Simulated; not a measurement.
# V_Na(1) in Na₂CrO₄: formation energy and charge states

A Na vacancy (V_Na(1)) in Na₂CrO₄ (Cmcm), in a supercell of 56 atoms. The total energies were computed with r²SCAN, at geometries from PBEsol. The number in brackets tells inequivalent sites apart, in the order of the run's input. Formation energies are given with chemical potentials of the pure elements. For Na this is the Na-rich limit, where the defect costs the most; other conditions shift all charge states alike. The solid line is the lowest formation energy, dotted lines continue each charge state, and the slope is the charge.

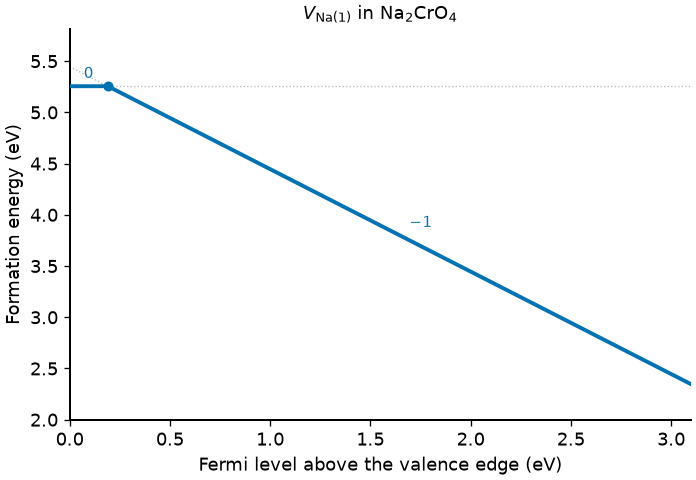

From the valence edge to the conduction edge the lowest charge state goes 0 → −1. The transition level is ε(0/−1) = 0.19 eV above the valence edge. ε(0/−1) lies so close to a band edge that a cell of 56 atoms can't tell it from a shallow level.

Charge states from +1 to −1 were run. In charge state +1 carriers would sit in a band of the host, so it is left out. The corrections for finite cell size reach 0.42 eV. The gap is 3.10 eV in r²SCAN, as a rule still less than the measured one. Whether Na₂CrO₄ takes this structure at room conditions isn't tested here.

Wall times in the study that this comes from, which may hold more runs than are used here, all on 4 threads of Arm Neoverse V2, shared host:

| run | level | formula | atoms | charge | k-mesh | cutoff | wall time |
| --- | --- | --- | --- | --- | --- | --- | --- |
| SCF | r2SCAN | Na15Cr8O32 | 55 | -1 | 1×1×1 | 500 eV | 33 s |
| SCF and fields at the nuclei | r2SCAN, spin-polarised | Na15Cr8O32 | 55 | 0 | 1×1×1 | 500 eV | 1.8 min |
| SCF | r2SCAN | Na15Cr8O32 | 55 | +1 | 1×1×1 | 500 eV | 35 s |
| SCF and fields at the nuclei | r2SCAN, spin-polarised | Na15Cr8O32 | 55 | +1 | 1×1×1 | 500 eV | 2 min |
| SCF | r2SCAN | Na2CrO4 | 28 | 0 | 1×1×2 | 500 eV | 7.6 s |
| SCF and bands | r2SCAN | Na2CrO4 | 14 | 0 | 6×6×4 | 500 eV | 42 s |
| place-levels (post-processing) | r2SCAN | Na15Cr8O32 | 55 | 0 | – | – | 0.22 s |

Each time is that of one step. Some steps read the files of earlier runs, which need not all be listed here.
